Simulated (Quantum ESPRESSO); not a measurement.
# Bilayer T-TiS2: surface electronic structure, part 8 of 9

Aim: the bands that angle-resolved photoemission would see on bilayer T-TiS2, and the vacuum level.

Quantum ESPRESSO 7.5; DFT, PBE, plane waves, ultrasoft GBRV pseudopotentials, scalar-relativistic.

So far, work function, upper face (eV): step 7 (planar potential and vacuum level) 5.86. Also gap on the k-mesh (eV): step 9 (before relaxation: self-consistent run) 0.0786.

## Step 11: Projected DOS and spectra

projwfc.x splits the states by atom and shell, which the spectra need, since each shell has its own cross section.

Contents of projwfc.in:

```
&projwfc
  prefix = 'pes'
  outdir = './tmp'
  filpdos = 'pes'
  ngauss = 0
  degauss = 0.01102
  DeltaE = 0.05
  Emin = -29.37
  Emax = 12.63
/
```

Started as:

```
> OMP_NUM_THREADS=1 mpirun -n 8 projwfc.x -in projwfc.in > projwfc.out
```

What it wrote:

```text
[banner, memory and clock lines left out]
Program PROJWFC v.7.5 starts

          URL

     ./tmp/pes.save/

     IMPORTANT: XC functional enforced from input :
     Exchange-correlation= PBE
                           (   1   4   3   4   0   0   0)
     Any further DFT definition will be discarded
     Please, verify this is what you really want

     Check: negative core charge=   -0.000002

     negative rho (up, down):  5.696E-03 0.000E+00

     Gaussian broadening (read from input): ngauss,degauss=   0    0.011020

     Calling projwave ....
     one sub-group per band group will be used

     linear algebra parallelized on   4 procs

  Problem Sizes
  natomwfc =           36
  nx       =           18
  nbnd     =           32
  nkstot   =           19
  npwx     =          913
  nkb      =          108

     Atomic states used for projection
     (read from pseudopotential files):

     state #   1: atom   1 (S  ), wfc  1 (l=0 m= 1)
     state #   2: atom   1 (S  ), wfc  2 (l=1 m= 1)
     state #   3: atom   1 (S  ), wfc  2 (l=1 m= 2)
     state #   4: atom   1 (S  ), wfc  2 (l=1 m= 3)
     state #   5: atom   2 (Ti ), wfc  1 (l=0 m= 1)
     state #   6: atom   2 (Ti ), wfc  2 (l=1 m= 1)
     state #   7: atom   2 (Ti ), wfc  2 (l=1 m= 2)
     state #   8: atom   2 (Ti ), wfc  2 (l=1 m= 3)
     state #   9: atom   2 (Ti ), wfc  3 (l=0 m= 1)
     state #  10: atom   2 (Ti ), wfc  4 (l=2 m= 1)
     state #  11: atom   2 (Ti ), wfc  4 (l=2 m= 2)
     state #  12: atom   2 (Ti ), wfc  4 (l=2 m= 3)
     state #  13: atom   2 (Ti ), wfc  4 (l=2 m= 4)
     state #  14: atom   2 (Ti ), wfc  4 (l=2 m= 5)
     state #  15: atom   3 (S  ), wfc  1 (l=0 m= 1)
     state #  16: atom   3 (S  ), wfc  2 (l=1 m= 1)
     state #  17: atom   3 (S  ), wfc  2 (l=1 m= 2)
     state #  18: atom   3 (S  ), wfc  2 (l=1 m= 3)
     state #  19: atom   4 (S  ), wfc  1 (l=0 m= 1)
     state #  20: atom   4 (S  ), wfc  2 (l=1 m= 1)
     state #  21: atom   4 (S  ), wfc  2 (l=1 m= 2)
     state #  22: atom   4 (S  ), wfc  2 (l=1 m= 3)
     state #  23: atom   5 (Ti ), wfc  1 (l=0 m= 1)
     state #  24: atom   5 (Ti ), wfc  2 (l=1 m= 1)
     state #  25: atom   5 (Ti ), wfc  2 (l=1 m= 2)
     state #  26: atom   5 (Ti ), wfc  2 (l=1 m= 3)
     state #  27: atom   5 (Ti ), wfc  3 (l=0 m= 1)
     state #  28: atom   5 (Ti ), wfc  4 (l=2 m= 1)
     state #  29: atom   5 (Ti ), wfc  4 (l=2 m= 2)
     state #  30: atom   5 (Ti ), wfc  4 (l=2 m= 3)
     state #  31: atom   5 (Ti ), wfc  4 (l=2 m= 4)
     state #  32: atom   5 (Ti ), wfc  4 (l=2 m= 5)
     state #  33: atom   6 (S  ), wfc  1 (l=0 m= 1)
     state #  34: atom   6 (S  ), wfc  2 (l=1 m= 1)
     state #  35: atom   6 (S  ), wfc  2 (l=1 m= 2)
     state #  36: atom   6 (S  ), wfc  2 (l=1 m= 3)

 k =   0.0000000000  0.0000000000  0.0000000000
==== e(   1) =   -57.07237 eV ====
     psi = 0.979*[#  23]+0.007*[#  20]+0.007*[#  34]+0.003*[#  27]+0.002*[#  19]
          +0.002*[#  33]
    |psi|^2 = 1.000
==== e(   2) =   -57.07195 eV ====
     psi = 0.979*[#   5]+0.007*[#   2]+0.007*[#  16]+0.003*[#   9]+0.002*[#   1]
          +0.002*[#  15]
    |psi|^2 = 1.000
==== e(   3) =   -33.30360 eV ====
     psi = 0.990*[#  24]+0.004*[#  19]+0.004*[#  33]
    |psi|^2 = 0.999
==== e(   4) =   -33.30295 eV ====
     psi = 0.990*[#   6]+0.004*[#   1]+0.004*[#  15]
    |psi|^2 = 0.999
==== e(   5) =   -33.25233 eV ====
     psi = 0.498*[#  25]+0.498*[#  26]
    |psi|^2 = 0.999
==== e(   6) =   -33.25233 eV ====
     psi = 0.498*[#  25]+0.498*[#  26]
    |psi|^2 = 0.999
==== e(   7) =   -33.25179 eV ====
     psi = 0.498*[#   7]+0.498*[#   8]
    |psi|^2 = 0.999
==== e(   8) =   -33.25179 eV ====
     psi = 0.498*[#   7]+0.498*[#   8]
    |psi|^2 = 0.999
==== e(   9) =   -12.95784 eV ====
     psi = 0.186*[#  19]+0.176*[#  15]+0.175*[#  27]+0.163*[#   9]+0.147*[#  33]
          +0.136*[#   1]+0.004*[#  23]+0.004*[#   5]+0.003*[#  34]+0.003*[#   2]
          +0.001*[#  20]
    |psi|^2 = 1.000
==== e(  10) =   -12.87528 eV ====
     psi = 0.177*[#   1]+0.172*[#   9]+0.168*[#  33]+0.161*[#  27]+0.154*[#  15]
          +0.142*[#  19]+0.006*[#  16]+0.006*[#  20]+0.005*[#   5]+0.004*[#  23]
          +0.003*[#   2]+0.003*[#  34]
    |psi|^2 = 1.000
==== e(  11) =   -11.71456 eV ====
     psi = 0.265*[#  33]+0.264*[#   1]+0.228*[#  19]+0.223*[#  15]+0.004*[#   6]
          +0.004*[#  24]+0.004*[#  16]+0.003*[#  20]
    |psi|^2 = 0.996
==== e(  12) =   -11.58212 eV ====
     psi = 0.259*[#  15]+0.257*[#  19]+0.237*[#   1]+0.233*[#  33]+0.004*[#   6]
          +0.004*[#  24]
    |psi|^2 = 0.996
==== e(  13) =    -4.17195 eV ====
     psi = 0.225*[#  20]+0.224*[#  16]+0.144*[#  34]+0.142*[#   2]+0.073*[#  28]
          +0.072*[#  10]+0.020*[#  33]+0.020*[#   1]+0.018*[#   9]+0.018*[#  27]
          +0.012*[#  19]+0.011*[#  15]+0.005*[#   5]+0.005*[#  23]
    |psi|^2 = 0.990
==== e(  14) =    -3.71345 eV ====
     psi = 0.206*[#   2]+0.205*[#  34]+0.132*[#  16]+0.130*[#  20]+0.091*[#  10]
          +0.091*[#  28]+0.026*[#  15]+0.025*[#  19]+0.018*[#   9]+0.018*[#  27]
          +0.018*[#   1]+0.017*[#  33]+0.005*[#   5]+0.005*[#  23]
    |psi|^2 = 0.986
==== e(  15) =    -2.21854 eV ====
     psi = 0.124*[#  31]+0.124*[#  32]+0.094*[#  21]+0.094*[#  22]+0.093*[#  35]
          +0.093*[#  36]+0.047*[#  29]+0.047*[#  30]+0.046*[#  13]+0.046*[#  14]
          +0.036*[#  17]+0.036*[#  18]+0.034*[#   3]+0.034*[#   4]+0.018*[#  11]
          +0.018*[#  12]
    |psi|^2 = 0.984
==== e(  16) =    -2.21854 eV ====
     psi = 0.124*[#  31]+0.124*[#  32]+0.094*[#  21]+0.094*[#  22]+0.093*[#  35]
          +0.093*[#  36]+0.047*[#  29]+0.047*[#  30]+0.046*[#  13]+0.046*[#  14]
          +0.036*[#  17]+0.036*[#  18]+0.034*[#   3]+0.034*[#   4]+0.018*[#  11]
          +0.018*[#  12]
    |psi|^2 = 0.984
[...]
psi = 0.124*[#  13]+0.124*[#  14]+0.093*[#  17]+0.093*[#  18]+0.093*[#   3]
          +0.093*[#   4]+0.047*[#  11]+0.047*[#  12]+0.047*[#  31]+0.047*[#  32]
          +0.035*[#  35]+0.035*[#  36]+0.034*[#  21]+0.034*[#  22]+0.018*[#  29]
          +0.018*[#  30]
[...]
psi = 0.124*[#  13]+0.124*[#  14]+0.093*[#  17]+0.093*[#  18]+0.093*[#   3]
          +0.093*[#   4]+0.047*[#  11]+0.047*[#  12]+0.047*[#  31]+0.047*[#  32]
          +0.035*[#  35]+0.035*[#  36]+0.034*[#  21]+0.034*[#  22]+0.018*[#  29]
          +0.018*[#  30]
[...]
psi = 0.268*[#   2]+0.267*[#  34]+0.221*[#  20]+0.220*[#  16]+0.005*[#  10]
          +0.005*[#  28]+0.004*[#  15]+0.004*[#  19]+0.001*[#   6]+0.001*[#  24]

[...]
psi = 0.250*[#  20]+0.249*[#  16]+0.236*[#   2]+0.236*[#  34]+0.008*[#  10]
[...]
+0.004*[#  24]+0.003*[#  16]+0.003*[#  20]
[...]
+0.011*[#  19]+0.011*[#  15]+0.004*[#   5]+0.004*[#  23]
[...]
+0.017*[#   1]+0.017*[#  33]+0.004*[#   5]+0.004*[#  23]
[...]
+0.022*[#  12]
[...]
+0.023*[#  30]
[...]
+0.001*[#  24]
[...]
+0.002*[#  19]+0.001*[#   6]+0.001*[#  24]
[...]
+0.003*[#  19]+0.003*[#   1]+0.003*[#  15]
[...]
+0.004*[#   1]+0.004*[#  19]+0.004*[#  33]
[...]
+0.016*[#  14]
[...]
+0.002*[#  16]+0.001*[#   1]+0.001*[#  15]
[...]
+0.002*[#  19]+0.002*[#  33]+0.001*[#  34]
[...]
+0.006*[#  31]+0.006*[#  32]
[...]
+0.003*[#  19]+0.002*[#   1]+0.002*[#  33]
[...]
+0.002*[#   2]+0.001*[#  15]+0.002*[#  34]+0.001*[#  19]
[...]
+0.001*[#   2]+0.001*[#  34]
[...]
k =   0.0000000000  0.1924500897  0.0000000000
[...]
+0.001*[#  21]+0.001*[#  22]+0.001*[#  35]+0.001*[#  36]
[...]
+0.001*[#   3]+0.001*[#   4]+0.001*[#  17]+0.001*[#  18]
[...]
psi = 0.498*[#  25]+0.498*[#  26]
[...]
psi = 0.498*[#   7]+0.498*[#   8]
[...]
+0.001*[#  21]+0.001*[#  22]+0.001*[#  35]+0.001*[#  36]
[...]
+0.001*[#  21]+0.001*[#  22]
[...]
+0.003*[#  10]+0.003*[#  28]+0.002*[#  15]+0.001*[#  19]
[...]
+0.005*[#  28]+0.005*[#  10]+0.001*[#  15]+0.002*[#  19]
[...]
+0.012*[#  35]+0.012*[#  36]
[...]
+0.010*[#  17]+0.010*[#  18]
[...]
k =   0.0000000000  0.2886751346  0.0000000000
[...]
+0.002*[#  35]+0.002*[#  36]+0.001*[#  19]+0.001*[#  33]
[...]
+0.002*[#  17]+0.002*[#  18]+0.001*[#   1]+0.001*[#  15]
[...]
+0.001*[#  21]+0.001*[#  22]+0.001*[#  35]+0.001*[#  36]
[...]
+0.001*[#   3]+0.001*[#   4]+0.001*[#  17]+0.001*[#  18]
[...]
+0.001*[#   7]+0.001*[#   8]+0.001*[#  25]+0.001*[#  26]
[...]
+0.001*[#   7]+0.001*[#   8]+0.001*[#  25]+0.001*[#  26]
[...]
+0.002*[#  35]+0.002*[#  36]
[...]
+0.001*[#  21]+0.001*[#  22]
[...]
+0.002*[#  30]+0.002*[#  33]
[...]
k =   0.0000000000  0.3849001795  0.0000000000
[...]
+0.003*[#  20]+0.003*[#  34]
[...]
+0.003*[#   2]+0.003*[#  16]
[...]
+0.001*[#  31]+0.001*[#  32]
[...]
k =   0.0000000000  0.4811252243  0.0000000000
[...]
k =   0.0000000000 -0.5773502692  0.0000000000
[...]
k =   0.0833333333  0.1443375673  0.0000000000
[...]
psi = 0.989*[#  24]+0.003*[#  19]+0.003*[#  33]
[...]
psi = 0.989*[#   6]+0.003*[#   1]+0.003*[#  15]
[...]
psi = 0.497*[#  25]+0.497*[#  26]+0.001*[#  27]
[...]
psi = 0.497*[#   7]+0.497*[#   8]+0.001*[#   9]
[...]
psi = 0.498*[#  25]+0.498*[#  26]
[...]
psi = 0.498*[#   7]+0.498*[#   8]
[...]
k =   0.0833333333  0.2405626121  0.0000000000
[...]
+0.034*[#  22]+
[... cut ...]
[...]
+0.004*[#  33]
[...]
k =   0.0833333333  0.5292377467  0.0000000000
[...]
+0.002*[#  27]
[...]
+0.002*[#   9]
[...]
+0.002*[#  20]+0.002*[#   2]+0.002*[#  34]
[...]
+0.001*[#   9]+0.001*[#  27]
[...]
+0.004*[#   1]
[...]
+0.001*[#  19]+0.001*[#  27]+0.001*[#   9]
[...]
+0.004*[#  19]
[...]
+0.002*[#  28]+0.001*[#   6]+0.001*[#  24]
[...]
+0.001*[#  26]+0.001*[#   7]+0.001*[#   8]
[...]
+0.001*[#  25]+0.001*[#  26]
[...]
+0.002*[#  28]+0.001*[#   6]+0.001*[#  24]
[...]
+0.001*[#  19]
[...]
+0.002*[#  33]+0.002*[#   9]+0.002*[#  27]
[...]
+0.005*[#  16]+0.004*[#  20]+0.003*[#   2]+0.003*[#  34]
[...]
+0.002*[#  16]+0.002*[#  20]+0.001*[#  10]+0.001*[#  28]
[...]
+0.002*[#  34]+0.001*[#   2]
[...]
k =   0.1666666667  0.2886751346  0.0000000000
[...]
+0.003*[#  35]+0.003*[#  36]+0.001*[#  19]+0.001*[#  33]
[...]
+0.003*[#  17]+0.003*[#  18]+0.001*[#   1]+0.001*[#  15]
[...]
+0.002*[#  19]+0.002*[#  33]
[...]
+0.002*[#   1]+0.002*[#  15]
[...]
+0.001*[#  21]+0.001*[#  22]+0.001*[#  35]+0.001*[#  36]
[...]
+0.001*[#   3]+0.001*[#   4]+0.001*[#  17]+0.001*[#  18]
[...]
+0.001*[#  35]+0.001*[#  36]
[...]
+0.001*[#  17]+0.001*[#  18]
[...]
+0.001*[#  25]+0.001*[#  26]+0.001*[#   7]+0.001*[#   8]
    |psi|^2 = 0.999
==== e(  10) =   -12.05312 eV ====
     psi = 0.212*[#   1]+0.203*[#  33]+0.182*[#  15]+0.165*[#  19]+0.097*[#   9]
[...]
+0.002*[#   7]+0.002*[#   8]+0.001*[#  25]+0.001*[#  26]
    |psi|^2 = 0.999
==== e(  11) =   -11.46521 eV ====
     psi = 0.266*[#  33]+0.261*[#   1]+0.207*[#  19]+0.196*[#  15]+0.009*[#  29]
[...]
+0.001*[#  21]+0.001*[#  22]
    |psi|^2 = 0.998
==== e(  12) =   -11.38209 eV ====
     psi = 0.253*[#  15]+0.247*[#  19]+0.222*[#   1]+0.211*[#  33]+0.009*[#  11]
[...]
+0.001*[#   4]
    |psi|^2 = 0.998
==== e(  13) =    -3.51610 eV ====
     psi = 0.159*[#  20]+0.158*[#  16]+0.059*[#  35]+0.059*[#  36]+0.056*[#   3]
[...]
+0.002*[#  33]+0.001*[#  15]+0.001*[#  19]
    |psi|^2 = 0.983
==== e(  14) =    -3.31191 eV ====
     psi = 0.104*[#  34]+0.102*[#   2]+0.083*[#  17]+0.083*[#  18]+0.081*[#  21]
[...]
+0.002*[#  30]+0.001*[#  15]+0.001*[#  19]
    |psi|^2 = 0.980
==== e(  15) =    -3.14651 eV ====
     psi = 0.197*[#  34]+0.196*[#   2]+0.092*[#  20]+0.091*[#  16]+0.037*[#  17]
[...]
+0.004*[#  11]+0.004*[#  12]+0.004*[#  29]+0.004*[#  30]+0.003*[#   5]
          +0.003*[#  23]
    |psi|^2 = 0.985
==== e(  16) =    -3.02715 eV ====
     psi = 0.114*[#  16]+0.110*[#  20]+0.074*[#  35]+0.074*[#  36]+0.073*[#   3]
          +0.073*[#   4]+0.055*[#   2]+0.054*[#  34]+0.039*[#   9]+0.039*[#  27]
          +0.026*[#  15]+0.026*[#  19]+0.023*[#   1]+0.022*[#  33]+0.018*[#  29]
          +0.018*[#  30]+0.018*[#  11]+0.018*[#  12]+0.014*[#  21]+0.014*[#  22]
          +0.013*[#  17]+0.013*[#  18]+0.013*[#  10]+0.013*[#  28]+0.006*[#  13]
          +0.006*[#  14]+0.006*[#  31]+0.006*[#  32]+0.003*[#   5]+0.003*[#  23]

    |psi|^2 = 0.987
==== e(  17) =    -2.64975 eV ====
     psi = 0.096*[#   3]+0.096*[#   4]+0.095*[#  35]+0.095*[#  36]+0.058*[#  21]
          +0.058*[#  22]+0.057*[#  17]+0.057*[#  18]+0.049*[#  29]+0.049*[#  30]
          +0.048*[#  11]+0.048*[#  12]+0.024*[#  28]+0.023*[#  10]+0.020*[#  20]
```

Run time: 1.1 s. Hardware: 8 MPI ranks of Arm Neoverse V2, shared host; 8 s of CPU time.

Numbers from this step:

| Quantity | Value |
| --- | --- |
| zero of energy | valence-band maximum |
| gap from the DOS mesh | 0.079 eV |
| share of occupied states in no projected shell | 0.0114 of the occupied states in the window |

This run's widths, added to any smearing of the DOS itself: Gaussian 0.45 eV, Lorentzian 0.1 eV plus 0.03 an eV of depth. Intensity against binding energy, zero at the valence-band maximum; values in % of the maximum within 13 eV:

```tsv
binding energy (eV)	21.2 eV	60 eV	1486.7 eV	5950 eV	9251.7 eV
0	4.18	4.08	1.20	0.347	0.265
2	54.2	41.4	16.8	4.91	3.73
4	66.1	51.0	22.5	8.31	6.94
6	1.61	1.42	0.819	0.483	0.453
8	0.366	0.598	0.720	0.645	0.638
10	0.171	1.31	2.40	2.36	2.36
12	-	49.8	99.1	99.1	99.1
14	-	2.39	5.06	5.12	5.14
```

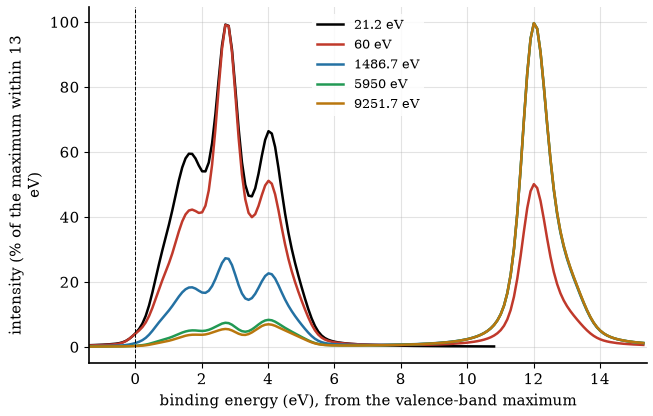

Intensity, plotted against binding energy.

Maxima picked by a test of local sharpness, so broad peaks and shoulders can be missing; peaks within 0.45 eV of a curve's cut are left out. Valence peaks, by row:

```tsv
photon energy (eV)	binding energy (eV)	height (% of the maximum within 13 eV)	main shell	its share (%)
21.2	4.036	66.65	S 3p	85.27
21.2	2.736	100	S 3p	72.7
21.2	1.636	59.61	S 3p	87.92
60	12.04	50.2	S 3s	86.8
60	4.036	51.2	S 3p	51.34
60	2.736	100	Ti 3d	65.41
60	1.686	42.28	S 3p	57.3
1487	12.04	100	S 3s	98.73
1487	4.036	22.7	S 3p	76.15
1487	2.736	27.46	S 3p	80.67
1487	1.686	18.37	S 3p	86.6
5950	12.04	100	S 3s	98.99
5950	4.036	8.334	S 3p	42.5
5950	2.736	7.445	S 3p	60.97
9252	12.04	100	S 3s	98.95
9252	3.986	6.956	S 3s	50.22
9252	2.736	5.524	S 3p	48.89
```

Spectra as before, but with a recipe of its own (widths, and in some runs the light), which changes peak heights and what is resolved: Gaussian 0.45 eV, Lorentzian 0.1 eV plus 0.03 times the binding energy, linear light, analyser at 0°, emission 60° from the normal, Fermi edge at 77 K; some photon energies differ too.

(Continued in part 9 of 9.)

[Logs are printed without paths, hosts, clocks, repeated set-up lines and the standing remarks that a program may print on its own settings, such as how far it seeks lower states.]

[Hosts, paths, dates, database ids (printed as entryN), source tags and the programs' standing remarks are cut or masked in the printed files.]

[Maps of the electrostatic potential energy from the unnamed code leave out the sawtooth potential of an applied field or a dipole correction, so their vacuum need not be flat; work functions include it.]
